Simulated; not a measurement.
C2H6O2: single-point calculation

The run: single-point calculation of C2H6O2, SMILES C.OC=O. Method and program: RKS wB97M-V/def2-TZVPPD.

The geometry: rigid move from PBE0-D4/def2-TZVP.

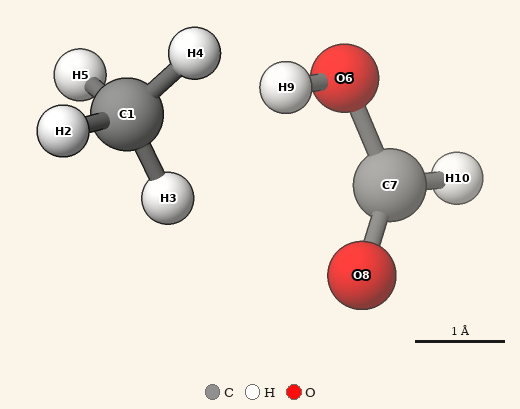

*The input geometry (ball-and-stick view, seen at a tilt; atoms are numbered from 1 in the order of the input).*

Bond lengths as drawn: C–H 1.09 to 1.10 Å, C–O 1.20 to 1.33 Å and H–O 0.97 Å.

Results in brief:

```csv
quantity,value
outcome,converged
total energy,−6266.4283 eV
SCF solution under orbital rotations,stable
hardware,"4 threads of Intel Xeon @ 2.90GHz, 163 GiB of memory available, shared host"
wall time,6 s (CPU time 20 s)
peak memory,0.58 GiB
```

Input:
```yaml
crystal:
  periodic: [false, false, false]
  atoms:
    - {symbol: C, position_ang: [-0.189169, -0.160971, -1.784134]}
    - {symbol: H, position_ang: [-0.355282, 0.073358, -2.834874]}
    - {symbol: H, position_ang: [-0.274452, 0.753563, -1.195896]}
    - {symbol: H, position_ang: [0.810097, -0.586178, -1.675626]}
    - {symbol: H, position_ang: [-0.941608, -0.885117, -1.466491]}
    - {symbol: O, position_ang: [0.326049, -0.733696, 1.793051]}
    - {symbol: C, position_ang: [0.223365, 0.446656, 2.403806]}
    - {symbol: O, position_ang: [-0.011387, 1.486823, 1.863649]}
    - {symbol: H, position_ang: [0.176952, -0.589145, 0.844629]}
    - {symbol: H, position_ang: [0.387261, 0.323453, 3.483885]}
basis:
  gaussian: {orbitals: "def2-TZVPPD.json"}
hamiltonian: {xc: {name: wB97M-V}}
```

Command:
```bash
dft run in.yaml --threads 4 --pin off --events-out ev --progress --plain --max-ram 9574MiB
```

Log:
```
Functional definition: wB97M-V
  name "wB97M-V"
  cite "Mardirossian & Head-Gordon, J. Chem. Phys. 144, 214110 (2016) doi:10.1063/1.4952647"
  cite "Becke, J. Chem. Phys. 107, 8554 (1997) doi:10.1063/1.475007"
  cite "Vydrov & Van Voorhis, J. Chem. Phys. 133, 244103 (2010) doi:10.1063/1.3521275"
  # Of w^i u^j: cxij and so on, Table III.
  parameter omega = 0.3/bohr
  parameter cx = 0.15
  parameter cx01 = 1.007
  parameter cx10 = 0.259
  parameter css00 = 0.443
  parameter css04 = -1.437
  parameter css10 = -4.535
  parameter css20 = -3.390
  parameter css43 = 4.278
  parameter cos00 = 1.000
  parameter cos10 = 1.358
  parameter cos20 = 2.924
  parameter cos21 = -8.812
  parameter cos60 = -1.390
  parameter cos61 = 9.142
  parameter b = 6.0
  parameter c = 0.01
  gx(w, u) = 1 - cx + cx01*u + cx10*w
  gss(w, u) = css00 + css04*u^4 + css10*w + css20*w^2 + css43*w^4*u^3
  gos(w, u) = cos00 + cos10*w + (cos20 + cos21*u)*w^2 + (cos60 + cos61*u)*w^6
  exchange = spin_sum(e_x_unif_sr(omega)*gx(b97_w, b97_u_x)) + cx*exact_x_sr(omega) + exact_x_lr(omega)
  correlation = spin_sum(e_c_pw_mod_same_spin*gss(b97_w, b97_u_same))
      + integral(e_c_pw_mod_opposite_spin*gos(b97_w_opposite, b97_u_opposite)) + vv10(b, c)
1070 factors; their error is unknown
354 factors; integrals over basis functions are off by at most 2.4e-5 eV
mean field evaluation 1: about -6260.0615 eV, gradient 6.0e1 eV
mean field evaluation 2: about -6260.2064 eV, gradient 6.3e1 eV
mean field evaluation 4: about -6266.4185 eV, gradient 2.9e0 eV
mean field evaluation 8: about -6266.4408 eV, gradient 4.8e-2 eV
mean field evaluation 16: about -6266.4283 eV, gradient 5.1e-5 eV
mean field -6266.42827163 eV, -230.2869914447 hartree, gradient 9.4e-6 eV, S^2 0.000000; 0 other end points of the search recorded, 0 dependent functions left out
reference -6266.42833867 eV, -230.2869939084 hartree; 17, 17 occupied and 239, 239 virtual orbitals, 1070 factors
Total energy: -6266.42833867 eV, -230.2869939084 hartree
```
